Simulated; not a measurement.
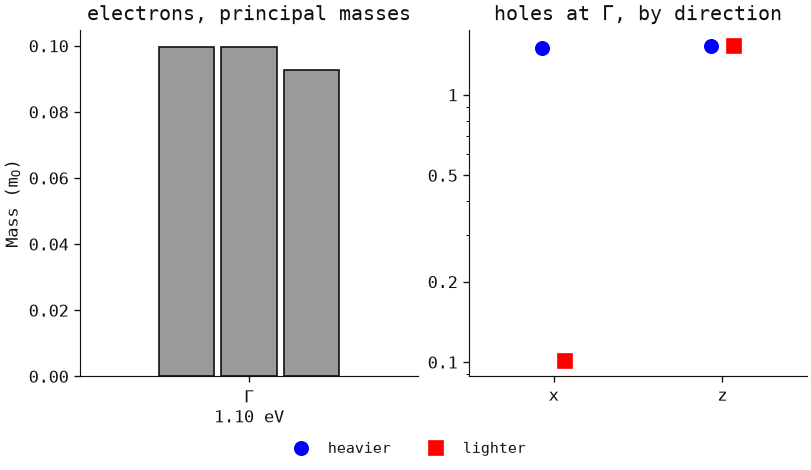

Effective masses at the band extrema of wurtzite CdSe, space group P6_3mc (No. 186), 4 atoms in the cell, in a cell relaxed beforehand (a = 4.340 Å, c = 7.078 Å (hexagonal axes)), in units of the free-electron mass, from finite differences of the levels. Left, the three principal masses of each conduction valley, with its energy above the valence top; right, the masses of the bands that meet at the valence top.

Method: r2SCAN, built-in PAW set, no spin polarisation, no spin-orbit coupling, 6×6×4 k mesh, 500 eV cutoff, fixed occupations.

Question: What are the masses of the lowest valley?

Answer: It lies at Γ, 1.10 eV above the valence top, with one mass of 0.0928 and two of 0.0998. Its 1 equivalent valley gives a density-of-states mass N^(2/3) (m1 m2 m3)^(1/3) = 0.0974.

Question: How do the hole masses depend on direction?

Answer: Along x (in the plane) 1.5 and 0.101; along z (along c) 1.53 and 1.53.

Not shown: a further valence band at Γ, 0.043 eV under the top. Spin-orbit coupling would mix bands so close.

Spin-orbit coupling is left out, which matters for Se. The PAW data sets were made with another functional. LDA, GGA and most meta-GGA functionals understate gaps. Without spin-orbit coupling the bands that meet at the top aren't the heavy and light holes of experiment. An understated gap makes light masses too light.

The run behind this (4 atoms in its input, 3 SCF iterations) took 45 s of wall time on one thread of Arm Neoverse V1, with a peak memory of 0.55 GiB. Launch command: `dft run input.yaml --threads 1 --pin off --max-ram 3072MiB --backend cpu --events-out ev --progress --plain --runs-dir out`. The host was shared, so the time is rough. The program was a development build.
